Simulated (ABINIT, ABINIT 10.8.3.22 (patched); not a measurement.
# CsH (Pm-3m): one start, several treatments of the self-energy

Wanted: the gap of CsH (Pm-3m) under several approximations, with cost.

Main program and level: ABINIT 10.8.3.22 (patched build); LDA and many-body steps on it, plane waves.

## (1) Set-up

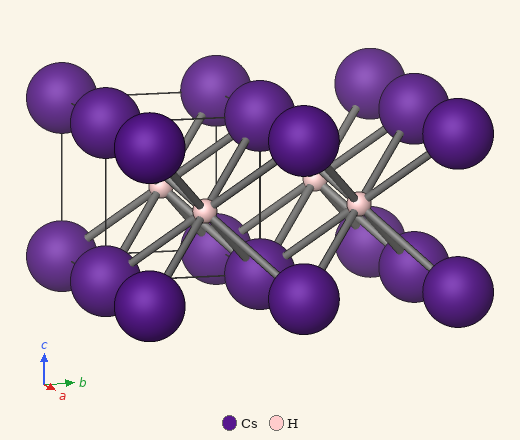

The starting structure, seen slightly off an axis (caesium purple, hydrogen pink). 2×2×1 cells are drawn. Some periodic images of atoms are drawn too.

The cell and positions are those that the Materials Project relaxed with its own functionals (PBE, PBE+U or r2SCAN), kept fixed. Spin-orbit coupling is left out unless a step names it.

## (2) Empty states on the mesh, 4×4×4 mesh, 51 bands

This step: ABINIT 10.8.3.22 (patched build); DFT, LDA, plane waves, norm-conserving pseudopotentials.

The sums over transitions need many empty states on a uniform mesh; this step solves for them.

run.abi reads:

```
acell 3*1.0 Angstrom
rprim 
  3.818408540000 0.000000000000 0.000000000000
  0.000000000000 3.818408540000 0.000000000000
  0.000000000000 0.000000000000 3.818408540000
ntypat 2
znucl 55 1
natom 2
typat 1 2
xred 
  0.000000000000 0.000000000000 0.000000000000
  0.500000000000 0.500000000000 0.500000000000
pp_dirpath "pseudos"
pseudos "Cs.upf, H.upf"
ecut 31
ngkpt 4 4 4
nshiftk 1
shiftk 0 0 0
kptopt 1
chksymbreak 0
iscf -2
irdden 1
istwfk *1
nband 51
nbdbuf 4
tolwfr 1e-09
nstep 60
prtvol 0
indata_prefix "in"
outdata_prefix "out"
tmpdata_prefix "tmp"
```

Run with:

```console
> abinit run.abi > log
```

Numbers of over 12 decimals in the logs are rounded to 6 here.

Log:

```text
.Version 10.8.3.22 of ABINIT. v10.8.2 released Aug 2026.

 Symmetries : space group Pm -3 m (#221); Bravais cP (primitive cubic)
[... echo of the input left out ...]
== DATASET  1 ==================================================================
-   mpi_nproc: 1, omp_nthreads: -1 (-1 if OMP is not activated)

--- !DatasetInfo
iteration_state: {dtset: 1, }
dimensions: {natom: 2, nkpt: 10, mband: 51, nsppol: 1, nspinor: 1, nspden: 1, mpw: 3136, }
cutoff_energies: {ecut:  31.0, pawecutdg:  -1.0, }
[...]
0.97717    1.13198    1.13198    1.14595    1.33458    1.33458    1.33458    1.36430
   1.55041    1.55041    1.55041    1.61818    1.62340    1.62340    1.62868    1.62868
   1.62868    1.67983    1.67983
 prteigrs : prtvol=0 or 1, do not print more k-points.

== END DATASET(S) ==============================================================
================================================================================

 -outvars: echo values of variables after computation  --------
            nband          51
             nkpt          10
          spgroup         221
 [... the other variables as echoed above ...]

 Calculation completed.
```

The job ended after 24 s (1 MPI rank of Arm Neoverse V2, shared host; peak memory 0.08 GiB).

This step gave:

| Property | Result |
| --- | --- |
| gap | 2.297 eV |
| k of the valence top | 0.5, 0.5, 0.5 |
| k of the conduction bottom | 0.5, 0, 0 |
| least direct gap | 2.488 eV |
| k points computed | 10 |
| lowest point of the top converged band, above the valence top | 37.77 eV |

On this mesh the gap is 2.297 eV.

The density comes from a self-consistent run that is not shown.

## (3) Screening, 4×4×4 mesh, 47 bands, screening to 122.5 eV

The RPA dielectric matrix is built and inverted for each q.

This step: RPA screening on LDA, plane waves, norm-conserving pseudopotentials.

Changes to run.abi since step 2:

```diff
@@ -20,10 +20,11 @@
 chksymbreak 0
-iscf -2
-irdden 1
 istwfk *1
-nband 51
-nbdbuf 4
-tolwfr 1e-09
-nstep 60
-prtvol 0
+occopt 1
+irdwfk 1
+optdriver 3
+nband 47
+ecuteps 4.5
+inclvkb 2
+awtr 1
+symchi 1
 indata_prefix "in"
```

Run with:

```console
> abinit run.abi > log
```

Log:

```text
.Version 10.8.3.22 of ABINIT. v10.8.2 released Aug 2026.

 Symmetries : space group Pm -3 m (#221); Bravais cP (primitive cubic)
[... echo of the input left out ...]
== DATASET  1 ==================================================================
-   mpi_nproc: 1, omp_nthreads: -1 (-1 if OMP is not activated)

--- !DatasetInfo
iteration_state: {dtset: 1, }
dimensions: {natom: 2, nkpt: 10, mband: 47, nsppol: 1, nspinor: 1, nspden: 1, mpw: 3136, }
cutoff_energies: {ecut:  31.0, pawecutdg:  -1.0, }
electrons: {nelect:   1.00000000E+01, charge:   0.00000000E+00, occopt:   1.00000000E+00, tsmear:   1.00000000E-02, }

 SCREENING: Calculation of the susceptibility and dielectric matrices

 Based on a program developped by R.W. Godby, V. Olevano, G. Onida, and L. Reining.
 Incorporated in ABINIT by V. Olevano, G.-M. Rignanese, and M. Torrent.
.Using double precision arithmetic ; gwpc =  8

[... cell and pseudopotentials left out ...]
--------------------------------------------------------------------------------

 ==== K-mesh for the wavefunctions ====
 Number of points in the irreducible wedge :    10
[... list of points left out ...]
 Together with 48 symmetry operations and time-reversal symmetry
 yields    64 points in the full Brillouin Zone.

 ==== Q-mesh for the screening function ====
 Number of points in the irreducible wedge :    10
[... list of points left out ...]
 Together with 48 symmetry operations and time-reversal symmetry
 yields    64 points in the full Brillouin Zone.

 setmesh: FFT mesh size selected  =    25x   25x   25
          total number of points  =        15625

 vcoul_init : cutoff-mode = AUXILIARY_FUNCTION
 q-points for optical limit:   1
     1)      0.000010    0.000020    0.000030

- screening: taking advantage of time-reversal symmetry
- Maximum band index for partially occupied states nbvw = 5
- Remaining bands to be divided among processors   nbcw = 42
- Number of bands treated by each node ~42

 Number of electrons calculated from density =   10.0000; Expected =   10.0000
 average of density, n =  0.026617
 r_s =    2.0777
 omega_plasma =   15.7374 [eV]

 calculating chi0 at frequencies [eV] :
  1    0.000000E+00    0.000000E+00
  2    0.000000E+00    1.573743E+01

--------------------------------------------------------------------------------
  q-point number  1        q = ( 0.000000, 0.000000, 0.000000) [r.l.u.]
--------------------------------------------------------------------------------
[... chi0 elements left out ...]
 For q-point:  0.000010 0.000020 0.000030
  dielectric constant =   3.8346
  dielectric constant without local fields =   4.3581

  Average fulfillment of the sum rule on Im[epsilon] for q-point    1 :     72.60  [%]
[... wings left out ...]
  q-point number  2        q = ( 0.250000, 0.000000, 0.000000) [r.l.u.]
--------------------------------------------------------------------------------
[... chi0 elements left out ...]
  Average fulfillment of the sum rule on Im[epsilon] for q-point    2 :     96.11  [%]

 [... 8 further q-points ...]
```

Run time: 14 s. Hardware: 1 MPI rank; peak memory 0.21 GiB.

Numbers from this step:

* ε∞ with local fields, on this mesh, along the program's q direction: 3.835
* the same without local fields: 4.358
* plasma frequency: 15.74 eV
* plane waves in the screening matrix: 171

Local fields lower ε∞ by 12 %. On a Γ-centred mesh this coarse the value itself is usually too large, while a short band sum pulls it down.

## (4) G0W0, Godby-Needs plasmon pole

The self-energy is evaluated for the states that the input lists, and the levels follow from it, in one-shot runs by the linearised quasiparticle equation.

This step: G0W0 on LDA, plane waves, norm-conserving pseudopotentials.

Changes to run.abi since step 3:

```diff
@@ -23,8 +23,19 @@
 irdwfk 1
-optdriver 3
+optdriver 4
 nband 47
+gwcalctyp 0
+ecutsigx 31
+symsigma 1
+nkptgw 3
+kptgw 
+  0.5000000000 0.5000000000 0.5000000000
+  0.5000000000 0.0000000000 0.0000000000
+  0.0000000000 0.0000000000 0.0000000000
+bdgw 
+  2 8
+  3 7
+  2 7
 ecuteps 4.5
-inclvkb 2
-awtr 1
-symchi 1
+irdscr 1
+ppmodel 1
 indata_prefix "in"
```

Run with:

```console
> abinit run.abi > log
```

Log:

```text
.Version 10.8.3.22 of ABINIT. v10.8.2 released Aug 2026.

 Symmetries : space group Pm -3 m (#221); Bravais cP (primitive cubic)
[... echo of the input left out ...]
== DATASET  1 ==================================================================
-   mpi_nproc: 1, omp_nthreads: -1 (-1 if OMP is not activated)

--- !DatasetInfo
iteration_state: {dtset: 1, }
dimensions: {natom: 2, nkpt: 10, mband: 47, nsppol: 1, nspinor: 1, nspden: 1, mpw: 3136, }
cutoff_energies: {ecut:  31.0, pawecutdg:  -1.0, }
electrons: {nelect:   1.00000000E+01, charge:   0.00000000E+00, occopt:   1.00000000E+00, tsmear:   1.00000000E-02, }

 SIGMA: Calculation of the GW corrections

 Based on a program developped by R.W. Godby, V. Olevano, G. Onida, and L. Reining.
 Incorporated in ABINIT by V. Olevano, G.-M. Rignanese, and M. Torrent.
.Using double precision arithmetic ; gwpc =  8

[... cell and pseudopotentials left out ...]
--------------------------------------------------------------------------------

 ==== K-mesh for the wavefunctions ====
 Number of points in the irreducible wedge :    10
[... list of points left out ...]
 Together with 48 symmetry operations and time-reversal symmetry
 yields    64 points in the full Brillouin Zone.

 ==== Q-mesh for screening function ====
 Number of points in the irreducible wedge :    10
[... list of points left out ...]
 Together with 48 symmetry operations and time-reversal symmetry
 yields    64 points in the full Brillouin Zone.

 vcoul_init : cutoff-mode = AUXILIARY_FUNCTION
 q-points for optical limit:   1
     1)      0.000010    0.000020    0.000030
 setmesh: FFT mesh size selected  =    40x   40x   40
          total number of points  =        64000

 Number of electrons calculated from density =   10.0000; Expected =   10.0000
 average of density, n =  0.026617
 r_s =    2.0777
 omega_plasma =   15.7374 [eV]

 === KS Band Gaps ===
  >>>> For spin  1
   Minimum direct gap =   2.4881 [eV], located at k-point      :   0.5000  0.5000  0.5000
   Fundamental gap    =   2.2974 [eV], Top of valence bands at :   0.5000  0.5000  0.5000
                                       Bottom of conduction at :   0.5000  0.0000  0.0000
 SIGMA fundamental parameters:
 PLASMON POLE MODEL  1
 number of plane-waves for SigmaX                 3071
 number of plane-waves for SigmaC and W            171
 number of plane-waves for wavefunctions          3071
 number of bands                                    47
 number of independent spin polarizations            1
 number of spinorial components                      1
 number of k-points in IBZ                          10
 number of q-points in IBZ                          10
 number of symmetry operations                      48
 number of k-points in BZ                           64
 number of q-points in BZ                           64
 number of frequencies for dSigma/dE                 9
 frequency step for dSigma/dE [eV]                0.25
 number of omega for Sigma on real axis              0
 max omega for Sigma on real axis  [eV]           0.00
 zcut for avoiding poles [eV]                     0.10

 EPSILON^-1 parameters (SCR file):
 dimension of the eps^-1 matrix on file            171
 dimension of the eps^-1 matrix used               171
 number of plane-waves for wavefunctions          3071
 number of bands                                    47
 number of q-points in IBZ                          10
 number of frequencies                               2
 number of real frequencies                          1
 number of imag frequencies                          1

 matrix elements of self-energy operator (all in [eV])

 Perturbative Calculation

--- !SelfEnergy_ee
iteration_state: {dtset: 1, }
kpoint     : [   0.500,    0.500,    0.500, ]
spin       : 1
KS_gap     :    2.488
QP_gap     :    4.417
Delta_QP_KS:    1.929
data: !SigmaeeData |
     Band     E0 <VxcDFT>   SigX SigC(E0)      Z dSigC/dE  Sig(E)    E-E0       E
        2  -6.265 -12.525 -17.202   2.877   0.772  -0.295 -13.915  -1.390  -7.655
        3  -6.265 -12.525 -17.202   2.877   0.772  -0.295 -13.915  -1.390  -7.655
        4  -6.265 -12.525 -17.202   2.877   0.772  -0.295 -13.915  -1.390  -7.655
        5   2.652  -9.762 -12.821   1.710   0.771  -0.297 -10.803  -1.040   1.612
        6   5.141  -7.818  -3.689  -3.051   0.824  -0.214  -6.930   0.888   6.029
        7   5.141  -7.818  -3.689  -3.051   0.824  -0.214  -6.930   0.888   6.029
[...]
--- !SelfEnergy_ee
iteration_state: {dtset: 1, }
kpoint     : [   0.500,    0.000,    0.000, ]
spin       : 1
KS_gap     :    2.559
QP_gap     :    4.576
Delta_QP_KS:    2.017
data: !SigmaeeData |
     Band     E0 <VxcDFT>   SigX SigC(E0)      Z dSigC/dE  Sig(E)    E-E0       E
[...]
--- !SelfEnergy_ee
iteration_state: {dtset: 1, }
kpoint     : [   0.000,    0.000,    0.000, ]
spin       : 1
KS_gap     :    5.220
QP_gap     :    7.444
Delta_QP_KS:    2.224
data: !SigmaeeData |
     Band     E0 <VxcDFT>   SigX SigC(E0)      Z dSigC/dE  Sig(E)    E-E0       E
[...]
5   0.539  -8.712 -12.293   2.132   0.764  -0.309  -9.819  -1.106  -0.568
        6   5.759  -8.498  -3.789  -3.344   0.819  -0.221  -7.380   1.117   6.876
        7   5.759  -8.498  -3.789  -3.344   0.819  -0.221  -7.380   1.117   6.876

== END DATASET(S) ==============================================================
================================================================================

 -outvars: echo values of variables after computation  --------
           etotal      0.0000000000E+00
            nband          47
             nkpt          10
          spgroup         221
 [... the other variables as echoed above ...]

 Calculation completed.
```

It took 14 s on 1 MPI rank; peak memory 0.23 GiB.

Numbers from this step:

```
G0W0 gap on the points computed              : 4.278 eV
starting gap on the mesh                     : 2.297 eV
k of the valence top                         : 0.5, 0.5, 0.5
k of the conduction bottom                   : 0.5, 0, 0
Z at the valence top                         : 0.771
Z at the conduction bottom                   : 0.826
least direct G0W0 gap on the computed points : 4.417 eV
```

The gap on the mesh goes from 2.30 eV to 4.28 eV, a correction of +1.98 eV.

## (5) G0W0, Hybertsen-Louie plasmon pole

Changes to run.abi since step 4:

```diff
@@ -39,3 +39,3 @@
 irdscr 1
-ppmodel 1
+ppmodel 2
 indata_prefix "in"
```

Run with:

```console
> abinit run.abi > log
```

Log:

```text
.Version 10.8.3.22 of ABINIT. v10.8.2 released Aug 2026.

 Symmetries : space group Pm -3 m (#221); Bravais cP (primitive cubic)
[... echo of the input left out ...]
== DATASET  1 ==================================================================
-   mpi_nproc: 1, omp_nthreads: -1 (-1 if OMP is not activated)

--- !DatasetInfo
iteration_state: {dtset: 1, }
dimensions: {natom: 2, nkpt: 10, mband: 47, nsppol: 1, nspinor: 1, nspden: 1, mpw: 3136, }
cutoff_energies: {ecut:  31.0, pawecutdg:  -1.0, }
electrons: {nelect:   1.00000000E+01, charge:   0.00000000E+00, occopt:   1.00000000E+00, tsmear:   1.00000000E-02, }

 SIGMA: Calculation of the GW corrections

 Based on a program developped by R.W. Godby, V. Olevano, G. Onida, and L. Reining.
 Incorporated in ABINIT by V. Olevano, G.-M. Rignanese, and M. Torrent.
.Using double precision arithmetic ; gwpc =  8

[... cell and pseudopotentials left out ...]
--------------------------------------------------------------------------------

 ==== K-mesh for the wavefunctions ====
 Number of points in the irreducible wedge :    10
[... list of points left out ...]
 Together with 48 symmetry operations and time-reversal symmetry
 yields    64 points in the full Brillouin Zone.

 ==== Q-mesh for screening function ====
 Number of points in the irreducible wedge :    10
[... list of points left out ...]
 Together with 48 symmetry operations and time-reversal symmetry
 yields    64 points in the full Brillouin Zone.

 vcoul_init : cutoff-mode = AUXILIARY_FUNCTION
 q-points for optical limit:   1
     1)      0.000010    0.000020    0.000030
 setmesh: FFT mesh size selected  =    40x   40x   40
          total number of points  =        64000

 Number of electrons calculated from density =   10.0000; Expected =   10.0000
[...]
number of plane-waves for wavefunctions          3071
 number of bands                                    47
 number of q-points in IBZ                          10
 number of frequencies                               2
 number of real frequencies                          1
 number of imag frequencies                          1

 matrix elements of self-energy operator (all in [eV])

 Perturbative Calculation

--- !SelfEnergy_ee
iteration_state: {dtset: 1, }
kpoint     : [   0.500,    0.500,    0.500, ]
spin       : 1
KS_gap     :    2.488
QP_gap     :    4.571
Delta_QP_KS:    2.083
data: !SigmaeeData |
     Band     E0 <VxcDFT>   SigX SigC(E0)      Z dSigC/dE  Sig(E)    E-E0       E
        2  -6.265 -12.525 -17.202   2.671   0.810  -0.235 -14.150  -1.625  -7.889
        3  -6.265 -12.525 -17.202   2.671   0.810  -0.235 -14.150  -1.625  -7.889
        4  -6.265 -12.525 -17.202   2.671   0.810  -0.235 -14.150  -1.625  -7.889
[...]
--- !SelfEnergy_ee
iteration_state: {dtset: 1, }
kpoint     : [   0.500,    0.000,    0.000, ]
spin       : 1
KS_gap     :    2.559
QP_gap     :    4.743
Delta_QP_KS:    2.184
data: !SigmaeeData |
     Band     E0 <VxcDFT>   SigX SigC(E0)      Z dSigC/dE  Sig(E)    E-E0       E
[...]
--- !SelfEnergy_ee
iteration_state: {dtset: 1, }
kpoint     : [   0.000,    0.000,    0.000, ]
spin       : 1
KS_gap     :    5.220
QP_gap     :    7.677
Delta_QP_KS:    2.457
data: !SigmaeeData |
     Band     E0 <VxcDFT>   SigX SigC(E0)      Z dSigC/dE  Sig(E)    E-E0       E
[...]
6   5.759  -8.498  -3.789  -3.468   0.847  -0.181  -7.447   1.051   6.809
        7   5.759  -8.498  -3.789  -3.468   0.847  -0.181  -7.447   1.051   6.809

== END DATASET(S) ==============================================================
================================================================================

 -outvars: echo values of variables after computation  --------
           etotal      0.0000000000E+00
            nband          47
             nkpt          10
          spgroup         221
 [... the other variables as echoed above ...]

 Calculation completed.
```

Elapsed: 14 s, on 1 MPI rank; peak memory 0.23 GiB.

This step gave:

* G0W0 gap on the points computed: 4.459 eV
* starting gap on the mesh: 2.297 eV
* k of the valence top: 0.5, 0.5, 0.5
* k of the conduction bottom: 0.5, 0, 0
* Z at the valence top: 0.812
* Z at the conduction bottom: 0.85
* least direct G0W0 gap on the computed points: 4.571 eV

Against G0W0 in ABINIT (4×4×4 mesh, 47 bands, screening to 122.5 eV, Godby-Needs plasmon pole), the gap moves by +0.181 eV.

## (6) G0W0, von der Linden-Horsch plasmon pole

Changes to run.abi since step 5:

```diff
@@ -39,3 +39,3 @@
 irdscr 1
-ppmodel 2
+ppmodel 3
 indata_prefix "in"
```

Run with:

```console
> abinit run.abi > log
```

Log:

```text
.Version 10.8.3.22 of ABINIT. v10.8.2 released Aug 2026.

 Symmetries : space group Pm -3 m (#221); Bravais cP (primitive cubic)
[... echo of the input left out ...]
== DATASET  1 ==================================================================
-   mpi_nproc: 1, omp_nthreads: -1 (-1 if OMP is not activated)

--- !DatasetInfo
iteration_state: {dtset: 1, }
dimensions: {natom: 2, nkpt: 10, mband: 47, nsppol: 1, nspinor: 1, nspden: 1, mpw: 3136, }
cutoff_energies: {ecut:  31.0, pawecutdg:  -1.0, }
[...]
Band     E0 <VxcDFT>   SigX SigC(E0)      Z dSigC/dE  Sig(E)    E-E0       E
[...]
6   5.759  -8.498  -3.789  -3.571   0.859  -0.164  -7.520   0.978   6.737
        7   5.759  -8.498  -3.789  -3.571   0.859  -0.164  -7.520   0.978   6.737

== END DATASET(S) ==============================================================
================================================================================

 -outvars: echo values of variables after computation  --------
           etotal      0.0000000000E+00
            nband          47
             nkpt          10
          spgroup         221
 [... the other variables as echoed above ...]

 Calculation completed.
```

Elapsed: 6.3 s, on 1 MPI rank; peak memory 0.22 GiB.

This step gave:

* G0W0 gap on the points computed: 4.358 eV
* starting gap on the mesh: 2.297 eV
* k of the valence top: 0.5, 0.5, 0.5
* k of the conduction bottom: 0.5, 0, 0
* least direct G0W0 gap on the computed points: 4.495 eV

Against G0W0 in ABINIT (4×4×4 mesh, 47 bands, screening to 122.5 eV, Godby-Needs plasmon pole), the gap moves by +0.080 eV.

(Part 1 of 3 ends here.)

[Paths, hosts, dates, memory and timing lines, banners, echoed tables and standing remarks are left out of the program output.]

[Logs are printed without paths, hosts, clocks, repeated set-up lines and the standing remarks that a program may print on its own settings, such as how far it seeks lower states.]

[Runs of the session that timed out or met a known fault of the program may be left out.]

[Hosts, paths, dates, database ids (printed as entryN), source tags and the programs' standing remarks are cut or masked in the printed files.]

[G0W0 gaps are taken among the corrected bands and points alone; a level outside them can change the order at an edge.]

[Where the unnamed code stands beside ABINIT at settings called matched, ABINIT's density can come from a denser mesh and the files from another edition; pairs whose starting gaps differed by over 0.03 eV were left out, so agreement reads better than it is.]
